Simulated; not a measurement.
## Single-point calculation of FeCo

System: FeCo (Pm-3m, 2 atoms in the cell).
Method: DFT PBE, scalar-relativistic, plane waves, PAW, no spin polarisation.

The structure derives from an entry of the Crystallography Open Database. It belongs to a series of runs on one base structure; here: no spin polarisation. Figures and captions count atoms from 1; the log counts them from 0 in places.

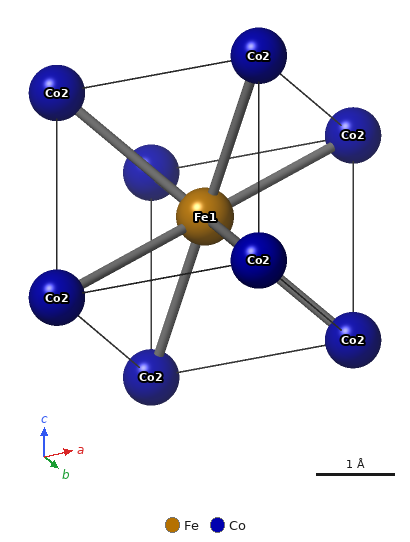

*The structure (ball-and-stick view of the cell of the calculation, seen at an oblique angle; atoms are numbered from 1 in the order of the input).*

Near neighbours in the crystal (not all of them lie inside the picture): Fe has 8 Co at 2.47 Å; Co has 8 Fe at 2.47 Å.

### The input
```yaml
crystal:
  lattice:
    - [2.8569993142, 0.0, 0.0]
    - [0.0, 2.8569993142, 0.0]
    - [0.0, 0.0, 2.8569993142]
  atoms:
    - { symbol: Fe, position: [0.5, 0.5, 0.5] }
    - { symbol: Co, position: [0.0, 0.0, 0.0] }
basis:
  ecutwfc: 420
  ecutrho_ratio: 4
kpoints:
  mp_grid: { grid: [12, 12, 12] }
hamiltonian:
  xc: pbe
scf:
  occupations: { method: gaussian, width: 0.05 }
output:
  forces: true
  stress: true
  eigenvalues: true
```

Hardware: 4 threads of Arm Neoverse V1, 24 GiB of memory available, shared host.

Command:
```bash
dft run input.yaml --threads 4 --pin off --max-ram 9216MiB --backend cpu --events-out ev --progress --plain --runs-dir out
```

### Log
```
Engine: dft, aarch64-unknown-linux-gnu
Pseudopotentials: kind: paw
Pseudopotential: Fe, paw, valence charge 16, recommended cutoff 420 eV (normal), Fe.paw
Pseudopotential: Co, paw, valence charge 17, recommended cutoff 420 eV (normal), Co.paw
Functional definition: PBE
  parameter kappa = 0.804
  parameter beta = 0.06672455060314922
  exchange = pbe_x(kappa = kappa, mu = beta*pi^2/3)
  correlation = pbe_c(beta = beta)
Crystal: 2 atoms, lattice volume = 23.320 Å³
Basis set: ecut = 420 eV, 461 PW (Γ), exchange–correlation on 40×40×40 points (8 copies of the dense FFT grid, shifted against one another)
Bands: 21, of which v1, the nominal top of the filled ones, is band 17 counted from 1 (16 counted from 0)
Symmetry: 48 space group operations
Space group: Pm-3m (ITA 221), of the structure as read, at distance tolerance 2.9e-5 Å
k-points: 84 of 1728
Non-local potential: Fe, projectors of the file, l = 0: 3, l = 1: 2, l = 2: 3, l = 3: 1
Non-local potential: Co, projectors of the file, l = 0: 3, l = 1: 2, l = 2: 3, l = 3: 1
PAW form: soft (Blöchl's): semilocal exchange-correlation on the pseudo side does not see the compensation charge
PAW one-centre angular grid: Fe, 590 points (default); XC on 64 Gauss nodes
PAW one-centre angular grid: Co, 590 points (default); XC on 64 Gauss nodes
Initial density: superposition of atomic densities (neutral atoms: chi_scale 0, normalization atom), corrected by the library's trained network
Initial wavefunctions: pseudopotential atomic-orbital guess
Functional: x = pbe(κ = 0.804, μ = 0.2195149727645171), c = pbe(β = 0.06672455060314922)
SCF iter   1: F=—  HF=-9605.518621 eV  |F-HF|=—  |Δ(HF+E_count)|=         —  Δρ=1.47e-2  dr2=4.38e-2  ethr=1.77e-3  ⟨swp⟩=4.5  Hψ=6519  notcnv=0
preconditioner: auto → none  [metal: Δε(μ)=0.001 eV  Ē_g=5.365 eV  σ=0.050 eV  W_gap=0.01  n_scr=6 (ndim 8)  ℏωp=31.7 eV  f_vac=0.000  D(μ)=9.58/eV (n_scr^D=250)  sad-step TF]
SCF iter   2: F=—  HF=-9605.518648 eV  |F-HF|=—  |Δ(HF+E_count)|=   2.79e-5  Δρ=1.01e-2  dr2=2.20e-2  ethr=1.33e-4  ⟨swp⟩=1.1  Hψ=2442  notcnv=0
SCF iter   3: F=—  HF=-9605.518189 eV  |F-HF|=—  |Δ(HF+E_count)|=   4.60e-4  Δρ=1.51e-3  dr2=3.48e-4  ethr=6.66e-5  ⟨swp⟩=1.0  Hψ=1751  notcnv=0
SCF iter   4: F=—  HF=-9605.518188 eV  |F-HF|=—  |Δ(HF+E_count)|=   5.19e-7  Δρ=5.09e-4  dr2=3.05e-5  ethr=1.05e-6  ⟨swp⟩=2.5  Hψ=2500  notcnv=0
SCF iter   5: F=—  HF=-9605.518193 eV  |F-HF|=—  |Δ(HF+E_count)|=   4.86e-6  Δρ=8.00e-5  dr2=6.74e-7  ethr=9.25e-8  ⟨swp⟩=2.0  Hψ=2342  notcnv=0
SCF iter   6: F=-9605.518193 eV  HF=-9605.518193 eV  |F-HF|=6.79e-9  |Δ(HF+E_count)|=   5.28e-9  Δρ=9.23e-6  dr2=1.39e-8  ethr=3.03e-10  ⟨swp⟩=5.8  Hψ=7846  notcnv=0
SCF 1 converged in 6 iterations: F = -9605.518193 eV  dr2 = 1.39e-8
  greatest PAW one-centre occupation: 1.000 electrons in one spin orbital (limit 2), on the Fe atom at site 0 (counted from 0), in its partial waves of l = 0
```

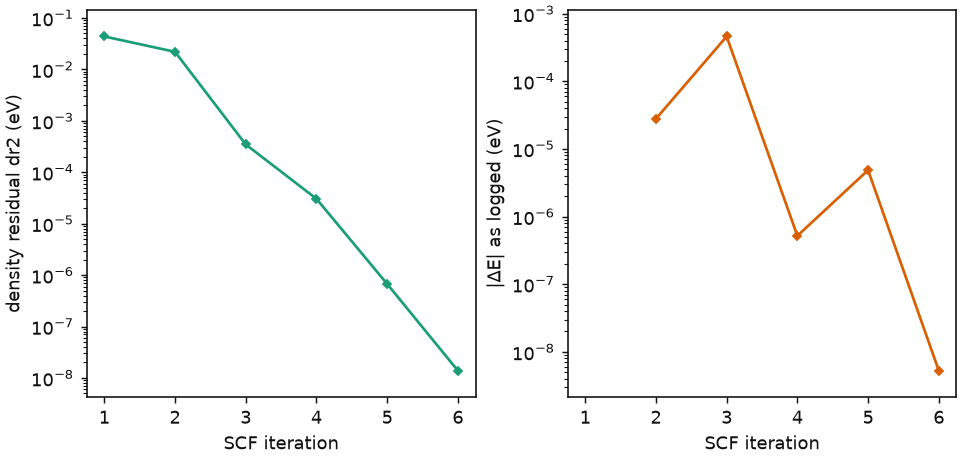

*Convergence of the self-consistent field: density residual dr2 and size of the energy change against the SCF iteration.*

The residual falls at every step.

```
SCF converged after 6 iterations
Free energy (F): -9605.518193 eV
Harris-Foulkes:  -9605.518193 eV  (|F-HF|=6.79e-9)
Internal energy: -9605.506416 eV  (E = F + TS)
E sigma→0 (E₀):  -9605.512305 eV
Entropy (-TS):   -0.011777 eV (-5.888 meV/atom)
Fermi energy:    17.449281 eV
--- Per-component energies (eV) ---
  E_band       = -488.737492
  E_kinetic    = 802.434113
  E_local      = -5032.877930  (includes V_loc(G=0)·N_el)
  E_nonlocal   = 670.579846
  E_hartree    = 2105.645840
  E_xc         = -275.848997
  E_vxc        = -355.588824  (∫ρ·V_xc dr)
  E_paw        = -2879.209704  (= ΣΔE_a)
  E_vpaw       = -784.577163  (= ΣTr[D̂ρ^β])
  E_aug_tail   = 0.000765  (compensation charges beyond the density's cutoff)
  E_ewald      = -4996.230350
  E_smearing   = -0.011777  (= −TS)
  E_closure    = 0.000000  (closes the sum)
  Σ components = -9605.518193   (vs F -9605.518193, Δ=0.00e0)
--- Forces (eV/Å), atoms counted from 1 ---
  atom   1  Fe     0.00000000    -0.00000000     0.00000000
  atom   2  Co    -0.00000000     0.00000000     0.00000000
  max |Σ_I F_I| component: 1.13e-28 eV/Å
--- Stress (GPa, compression-positive) ---
      -20.656285       0.000000       0.000000
        0.000000     -20.656285       0.000000
        0.000000       0.000000     -20.656285
  P = ⅓ Tr σ = -20.6563 GPa (-206.563 kbar)
--- Band table (eV; the first three rows and the last of 84) ---
  k-point 0: bands = ["-77.3532", "-69.4549", "-40.6163", "-40.6163", "-40.6163", "-35.4818", "-35.4818", "-35.4818", "9.0731", "13.5964", "13.5964", "15.8831", "15.8831", "15.8831", "17.3389", "17.3389", "18.2125", "18.2125", "18.2125", "27.0555", "27.0555"]
  k-point 1: bands = ["-77.3530", "-69.4546", "-40.6187", "-40.6159", "-40.6159", "-35.4861", "-35.4817", "-35.4817", "9.2137", "13.6480", "13.6576", "15.8804", "15.8804", "15.9200", "17.2754", "17.3637", "18.0916", "18.0916", "18.1726", "26.1212", "27.3259"]
  k-point 2: bands = ["-77.3524", "-69.4537", "-40.6254", "-40.6150", "-40.6150", "-35.4980", "-35.4813", "-35.4813", "9.6283", "13.7814", "13.8377", "15.8782", "15.8782", "16.0281", "17.0883", "17.4340", "17.7767", "17.7767", "18.0562", "24.2387", "28.0869"]
  k-point 83: bands = ["-77.3447", "-69.4408", "-40.6455", "-40.6455", "-40.6455", "-35.5343", "-35.5343", "-35.5343", "14.8316", "14.8316", "14.8316", "14.8739", "14.8739", "14.8739", "17.3440", "17.3440", "17.7912", "17.7912", "25.8792", "25.8792", "25.8792"]
```

### Key numbers

| quantity | value |
| --- | --- |
| outcome | converged |
| space group (tolerance 0.01 Å) | Pm-3m (221) |
| electrons treated | 33 |
| free energy | −9605.5182 eV |
| Fermi energy | 17.449 eV |
| gap on the k-point mesh | none (metallic) |
| pressure | −20.66 GPa |
| largest force (length of the vector) | under 0.001 eV/Å |
| wall time | 0.72 s (CPU time 2.3 s) |
| peak memory | 0.34 GiB |

### Remarks

The run has no spin polarisation, so a magnetic state may lie lower. The cell is under a tension of 21 GPa at this level, so it is not at its equilibrium volume.
